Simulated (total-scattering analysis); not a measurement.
# Structure factor of a liquid mixture of trimethyl phosphate and H₂O

A liquid mixture of trimethyl phosphate and H₂O at 300 K, in a periodic box of 680 atoms; classical molecular dynamics, MMFF94 bonds, angles, torsions, charges and radii (Halgren, J. Comput. Chem. 17, 490 (1996)) in harmonic and 12-6 forms; SPC/E water (Berendsen, Grigera and Straatsma, J. Phys. Chem. 91, 6269 (1987)). The density is 1.09 g/cm³ at fixed volume. All curves are averages over 8.0 ps.

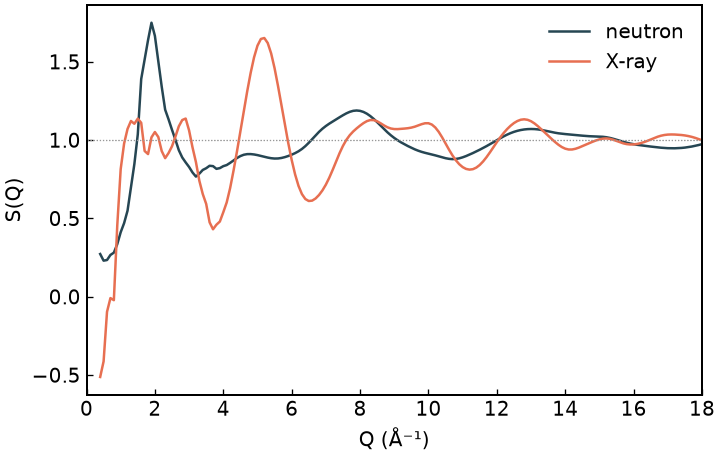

The X-ray curve is highest at Q = 5.17 Å⁻¹ (S ≈ 1.7), the neutron curve at 1.91 Å⁻¹ (S ≈ 1.8). The two differ because they weigh the pairs of atoms differently: O–O counts for 40 % with X-rays (at Q = 0, by the numbers of electrons) and 7 % with neutrons, H–H for 3 % and 41 %. For neutrons all hydrogen is taken as deuterium. A peak at 1.54 Å⁻¹, the first clear one of the X-ray curve, means a repeat length of 2π/1.54 = 4.08 Å. S(Q) may fall below zero in this (Faber–Ziman) form, because a smooth part from the difference between the atoms, ⟨f²⟩ − ⟨f⟩², is taken off first.

Cost of the run (LAMMPS, dynamics of 48300 steps in all, P2H52C6O25, 680 atoms): 3.2 min of wall time on 1 thread of Arm Neoverse N1, shared host.

[The MMFF94 radii named for the starting cell were scaled by 0.96; in molecules described by MMFF94, hydrogen bound to N, O or S took a small fixed 12-6 site in their place.]
